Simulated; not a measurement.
# CH₃BS: a spread of methods and bases, part 2 of 2

Gaussian basis; the settings change from run to run. Earlier steps stand in the parts before.

**7. r2SCAN0/def2-TZVPP**

Set apart from the defaults: coordinates scaled by 1.12.

in.yaml

```yaml
crystal:
  periodic: [false, false, false]
  atoms:
    - {symbol: B, position_ang: [-0.537489, -0.810372, -0.269688]}
    - {symbol: C, position_ang: [0.257012, 0.666584, 0.088787]}
    - {symbol: S, position_ang: [1.112230, -1.131350, 0.710710]}
    - {symbol: H, position_ang: [-1.565124, -1.435014, -0.822939]}
    - {symbol: H, position_ang: [0.900476, 1.258018, -0.757885]}
    - {symbol: H, position_ang: [-0.119952, 1.380452, 0.999272]}
basis:
  gaussian: {orbitals: def2-TZVPP}
hamiltonian: {xc: {name: r2SCAN0}}
output: {forces: true}
```

Launch:

```console
dft run in.yaml --threads 2 --pin off --events-out ev --progress --plain --max-ram 4352MiB
```

What it wrote:

```text
Functional definition: r2SCAN0
  name "r2SCAN0"
  cite "Bursch, Neugebauer, Ehlert & Grimme, J. Chem. Phys. 156, 134105 (2022) doi:10.1063/5.0086040"
  cite "Furness, Kaplan, Ning, Perdew & Sun, J. Phys. Chem. Lett. 11, 8208 (2020) doi:10.1021/acs.jpclett.0c02405"
  cite "Furness, Kaplan, Ning, Perdew & Sun, J. Phys. Chem. Lett. 11, 9248 (2020) doi:10.1021/acs.jpclett.0c03077"
  parent r2scan
  parameter a = 0.25
  parameter k0 = 0.174
  parameter k1 = 0.065
  parameter a1 = 4.9479
  exchange = (1 - a)*r2scan_x(k0 = k0, k1 = k1, a1 = a1) + a*exact_x
  correlation = r2scan_c
841 factors; their error is unknown
mean field evaluation 1: about -12591.3362 eV, gradient 3.3e1 eV
mean field evaluation 2: about -12587.2775 eV, gradient 4.9e1 eV
mean field evaluation 4: about -12594.1836 eV, gradient 2.8e0 eV
mean field evaluation 8: about -12594.2075 eV, gradient 5.8e-2 eV
mean field evaluation 16: about -12594.2080 eV, gradient 1.8e-5 eV
mean field -12594.20796265 eV, -462.8286059668 hartree, gradient 1.9e-5 eV, S^2 0.000000; 0 other end points of the search recorded, 0 dependent functions left out
the calculation of the forces begins
reference -12594.20797125 eV, -462.8286062828 hartree; 15, 15 occupied and 131, 131 virtual orbitals, 841 factors
Total energy: -12594.20797125 eV, -462.8286062828 hartree
Atom 0 at    -0.537489    -0.810372    -0.269688 Å, force     2.275646     1.290529     1.231605 eV/Å
Atom 1 at     0.257012     0.666584     0.088787 Å, force    -0.459375    -0.865930    -0.206435 eV/Å
Atom 2 at     1.112230    -1.131350     0.710710 Å, force    -3.467223     2.221077    -2.168265 eV/Å
Atom 3 at    -1.565124    -1.435014    -0.822939 Å, force     2.146327     1.269752     1.157954 eV/Å
Atom 4 at     0.900476     1.258018    -0.757885 Å, force    -1.637478    -1.790961     2.385766 eV/Å
Atom 5 at    -0.119952     1.380452     0.999272 Å, force     1.142103    -2.124467    -2.400625 eV/Å
Dipole moment:    -0.217828     0.222849    -0.142026 e Å
```

It took 3.4 s on 2 threads of Arm Neoverse V1, shared host.

Largest force 4.654 eV/Å, dipole 1.64 D.

**8. B3LYP/aug-pcseg-2**

Options: a grid of angular degree 23, D3(BJ) with three-body dispersion.

in.yaml

```yaml
crystal:
  periodic: [false, false, false]
  atoms:
    - {symbol: B, position_ang: [-0.479901, -0.723546, -0.240793]}
    - {symbol: C, position_ang: [0.229475, 0.595165, 0.079274]}
    - {symbol: S, position_ang: [0.993062, -1.010134, 0.634562]}
    - {symbol: H, position_ang: [-1.397432, -1.281263, -0.734767]}
    - {symbol: H, position_ang: [0.803997, 1.123231, -0.676683]}
    - {symbol: H, position_ang: [-0.107100, 1.232547, 0.892208]}
basis:
  gaussian: {orbitals: aug-pcseg-2, final_grid: {core_spheres: 8, valence_spheres: 7, degree: 23}}
hamiltonian: {xc: {name: B3LYP}, dispersion: d3bjatm}
output: {forces: true}
```

The command is unchanged.

What it wrote:

```text
Functional definition: B3LYP
  name "B3LYP"
  cite "Stephens, Devlin, Chabalowski & Frisch, J. Phys. Chem. 98, 11623 (1994) doi:10.1021/j100096a001"
  cite "Becke, Phys. Rev. A 38, 3098 (1988) doi:10.1103/PhysRevA.38.3098"
  cite "Lee, Yang & Parr, Phys. Rev. B 37, 785 (1988) doi:10.1103/PhysRevB.37.785"
  cite "Vosko, Wilk & Nusair, Can. J. Phys. 58, 1200 (1980) doi:10.1139/p80-159"
  parameter a0 = 0.2
  parameter ax = 0.72
  parameter ac = 0.81
  exchange = (1 - a0 - ax)*slater_x + ax*b88_x + a0*exact_x
  correlation = (1 - ac)*vwn_rpa_c + ac*lyp_c
914 factors; their error is unknown
mean field evaluation 1: about -12589.7494 eV, gradient 6.2e1 eV
mean field evaluation 2: about -12573.2144 eV, gradient 9.4e1 eV
mean field evaluation 4: about -12598.9204 eV, gradient 6.4e0 eV
mean field evaluation 8: about -12599.0554 eV, gradient 3.4e-1 eV
mean field evaluation 16: about -12599.0555 eV, gradient 5.7e-5 eV
mean field -12599.05553478 eV, -463.0067509565 hartree, gradient 5.7e-5 eV, S^2 0.000000; 0 other end points of the search recorded, 0 dependent functions left out
the calculation of the forces begins
reference -12599.05579455 eV, -463.0067605030 hartree; 15, 15 occupied and 196, 196 virtual orbitals, 914 factors
Total energy: -12599.24103756 eV, -463.0135680578 hartree
Atom 0 at    -0.479901    -0.723546    -0.240793 Å, force    -0.204006    -0.003905    -0.118199 eV/Å
Atom 1 at     0.229475     0.595165     0.079274 Å, force    -0.161108     0.328706    -0.116463 eV/Å
Atom 2 at     0.993062    -1.010134     0.634562 Å, force     0.266056    -0.348291     0.178774 eV/Å
Atom 3 at    -1.397432    -1.281263    -0.734767 Å, force     0.119840     0.077136     0.064220 eV/Å
Atom 4 at     0.803997     1.123231    -0.676683 Å, force    -0.053408    -0.021661     0.069909 eV/Å
Atom 5 at    -0.107100     1.232547     0.892208 Å, force     0.032626    -0.031984    -0.078240 eV/Å
Dipole moment:    -0.094606     0.178724    -0.067393 e Å
```

Run time: 3 s. Hardware: 2 threads of Arm Neoverse V1, shared host; peak memory 0.4 GiB.

Largest force 0.473 eV/Å, dipole 1.02 D.

**9. wB97/def2-mTZVPP**

Options: density fitting with cc-pVTZ-jkfit, high accuracy.

in.yaml: that of step 8 with these lines changed.

```diff
@@ -10,4 +10,5 @@
 basis:
-  gaussian: {orbitals: aug-pcseg-2, final_grid: {core_spheres: 8, valence_spheres: 7, degree: 23}}
-hamiltonian: {xc: {name: B3LYP}, dispersion: d3bjatm}
+  gaussian: {orbitals: def2-mTZVPP, fitting: {mean_field: cc-pVTZ-jkfit}}
+hamiltonian: {xc: {name: wB97}}
+accuracy: high
 output: {forces: true}
```

The command is unchanged.

What it wrote:

```text
Functional definition: wB97
  name "wB97"
  cite "Chai & Head-Gordon, J. Chem. Phys. 128, 084106 (2008) doi:10.1063/1.2834918"
  cite "Becke, J. Chem. Phys. 107, 8554 (1997) doi:10.1063/1.475007"
  parameter omega = 0.4/bohr
  parameter cx1 = 1.13116
  parameter cx2 = -2.74915
  parameter cx3 = 12.0900
  parameter cx4 = -5.71642
  parameter css1 = -2.55352
  parameter css2 = 11.8926
  parameter css3 = -26.9452
  parameter css4 = 17.0927
  parameter cos1 = 3.99051
  parameter cos2 = -17.0066
  parameter cos3 = 1.07292
  parameter cos4 = 8.88211
  # The coefficients of nought are those of the uniform gas.
  exchange = spin_sum(e_x_unif_sr(omega)*poly(b97_u_x, 1, cx1, cx2, cx3, cx4)) + exact_x_lr(omega)
  correlation = spin_sum(e_c_pw_same_spin*poly(b97_u_same, 1, css1, css2, css3, css4))
      + integral(e_c_pw_opposite_spin*poly(b97_u_opposite, 1, cos1, cos2, cos3, cos4))
369 factors; integrals over basis functions are off by at most 2.8e-1 eV
369 factors; integrals over basis functions are off by at most 3.9e-5 eV
mean field evaluation 1: about -12596.0991 eV, gradient 2.2e1 eV
mean field evaluation 2: about -12596.8381 eV, gradient 1.4e1 eV
mean field evaluation 4: about -12597.2984 eV, gradient 9.4e-1 eV
mean field evaluation 8: about -12597.3020 eV, gradient 1.8e-2 eV
mean field evaluation 16: about -12597.3020 eV, gradient 1.2e-5 eV
mean field -12597.30199542 eV, -462.9423095738 hartree, gradient 7.7e-8 eV, S^2 0.000000; 0 other end points of the search recorded, 0 dependent functions left out
the calculation of the forces begins
reference -12597.30199453 eV, -462.9423095411 hartree; 15, 15 occupied and 65, 65 virtual orbitals, 369 factors
Total energy: -12597.30199453 eV, -462.9423095411 hartree
Atom 0 at    -0.479901    -0.723546    -0.240793 Å, force    -0.080463    -0.084999    -0.040805 eV/Å
Atom 1 at     0.229475     0.595165     0.079274 Å, force     0.134430    -0.027502     0.079983 eV/Å
Atom 2 at     0.993062    -1.010134     0.634562 Å, force    -0.012832     0.096602    -0.014183 eV/Å
Atom 3 at    -1.397432    -1.281263    -0.734767 Å, force    -0.030225    -0.023549    -0.015912 eV/Å
Atom 4 at     0.803997     1.123231    -0.676683 Å, force     0.015445     0.017216    -0.040530 eV/Å
Atom 5 at    -0.107100     1.232547     0.892208 Å, force    -0.026354     0.022231     0.031446 eV/Å
Dipole moment:    -0.129418     0.192966    -0.088602 e Å
```

It took 8 s on 2 threads of Arm Neoverse V1, shared host.

Largest force 0.159 eV/Å, dipole 1.19 D.

**10. B2GP-PLYP/def2-mTZVP**

Set apart from the defaults: multiplicity 3.

in.yaml: that of step 9 with these lines changed.

```diff
@@ -10,5 +10,5 @@
 basis:
-  gaussian: {orbitals: def2-mTZVPP, fitting: {mean_field: cc-pVTZ-jkfit}}
-hamiltonian: {xc: {name: wB97}}
-accuracy: high
+  gaussian: {orbitals: def2-mTZVP}
+magnetization: {spin_polarized: true, initial_magnetization: 2}
+hamiltonian: {xc: {name: B2GP-PLYP}}
 output: {forces: true}
```

Same command.

What it wrote:

```text
Functional definition: B2GP-PLYP
  name "B2GP-PLYP"
  cite "Karton, Tarnopolsky, Lamère, Schatz & Martin, J. Phys. Chem. A 112, 12868 (2008) doi:10.1021/jp801805p"
  cite "Becke, Phys. Rev. A 38, 3098 (1988) doi:10.1103/PhysRevA.38.3098"
  cite "Lee, Yang & Parr, Phys. Rev. B 37, 785 (1988) doi:10.1103/PhysRevB.37.785"
  parameter a = 0.65
  parameter c = 0.36
  exchange = (1 - a)*b88_x + a*exact_x
  correlation = (1 - c)*lyp_c + c*(mp2_os + mp2_ss)
651 factors; integrals over basis functions are off by at most 1.2e-3 eV
mean field evaluation 1: about -12578.2369 eV, gradient 2.5e1 eV
mean field evaluation 2: about -12578.3313 eV, gradient 2.5e1 eV
mean field evaluation 4: about -12581.7092 eV, gradient 2.5e0 eV
mean field evaluation 8: about -12581.7749 eV, gradient 1.2e-1 eV
mean field evaluation 16: about -12581.7753 eV, gradient 4.8e-4 eV
mean field -12581.77533886 eV, -462.3717154694 hartree, gradient 6.6e-6 eV, S^2 2.016292; 2 other end points of the search recorded, 0 dependent functions left out
7 core orbitals not correlated: weight in the atoms' cores, before any rotation towards them, 1.000 or more for the frozen orbitals, at most 0.000 for the correlated occupied ones
reference -12581.77545085 eV, -462.3717195849 hartree; 9, 7 occupied and 53, 55 virtual orbitals, 651 factors
second order -10.17437461 eV of doubles, -0.00000000 eV of singles
the calculation of the forces begins
mean field evaluation 32: about -12581.7753 eV, gradient 6.6e-6 eV
Total energy: -12585.43822571 eV, -462.5063240783 hartree
Atom 0 at    -0.479901    -0.723546    -0.240793 Å, force    -4.028571     1.021378    -2.410662 eV/Å
Atom 1 at     0.229475     0.595165     0.079274 Å, force    -0.887806    -0.981750    -0.447165 eV/Å
Atom 2 at     0.993062    -1.010134     0.634562 Å, force     3.726448    -0.092338     2.170478 eV/Å
Atom 3 at    -1.397432    -1.281263    -0.734767 Å, force     0.311883    -0.026158     0.182941 eV/Å
Atom 4 at     0.803997     1.123231    -0.676683 Å, force     0.480385     0.034471     0.180980 eV/Å
Atom 5 at    -0.107100     1.232547     0.892208 Å, force     0.397661     0.044396     0.323429 eV/Å
Dipole moment:     0.441143     0.175187     0.243977 e Å
```

Run time: 4.8 s. Hardware: 2 threads of Arm Neoverse V1, shared host.

Largest force 4.805 eV/Å, dipole 2.56 D, ⟨S²⟩ 2.016.

**11. All runs side by side**

```csv
level,charge,multiplicity,geometry,functions,energy (eV),time
PBEsol/def2-TZVPD,0,1,relaxed,147,-12565.312,8 s
rPW86-PBE/cc-pVTZ-DK,0,1,shaken,136,-12636.954,4.6 s
wB97X-V/cc-pVTZ-DK,0,1,shaken,136,-12626.182,3.3 s
RPBE/def2-TZVPP,0,1,shaken,146,-12598.099,0.95 s
r2SCAN0/cc-pVDZ,1,2,scaled,61,-12583.994,2.6 s
r2SCAN0/def2-TZVPP,0,1,scaled,146,-12594.208,3.4 s
B3LYP/aug-pcseg-2,0,1,relaxed,211,-12599.241,3 s
wB97/def2-mTZVPP,0,1,relaxed,80,-12597.302,8 s
B2GP-PLYP/def2-mTZVP,0,3,relaxed,69,-12585.438,4.8 s
```

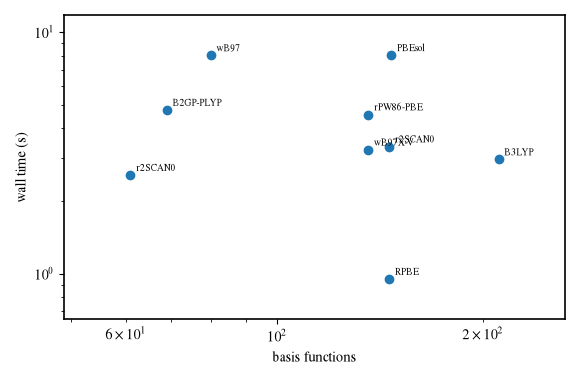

Wall time against the number of basis functions (shared host).

**12. What came out**

The summary covers parts 1 to 2.

```
                                         quantity                    value
                                             runs                        9
                                         quickest  RPBE/def2-TZVPP, 0.95 s
                                          slowest   PBEsol/def2-TZVPD, 8 s
spread of total energies, same state and geometry                  33.9 eV
                  dipole, same state and geometry           0.94 to 1.19 D
```

What this shows: Run time spans a factor of 8, from RPBE/def2-TZVPP to PBEsol/def2-TZVPD. The jobs differ in tasks and options as well as level. Total energies at one charge and spin differ by 34 eV between levels, so only differences within one level mean anything. At the PBE0-D4/def2-TZVP geometry and in the same state, runs without warnings or point charges leave forces up to 0.47 eV/Å (B3LYP/aug-pcseg-2), against 18.5 eV/Å where the atoms were moved. At that geometry and state the dipole changes by 26 % between the lowest and highest value.
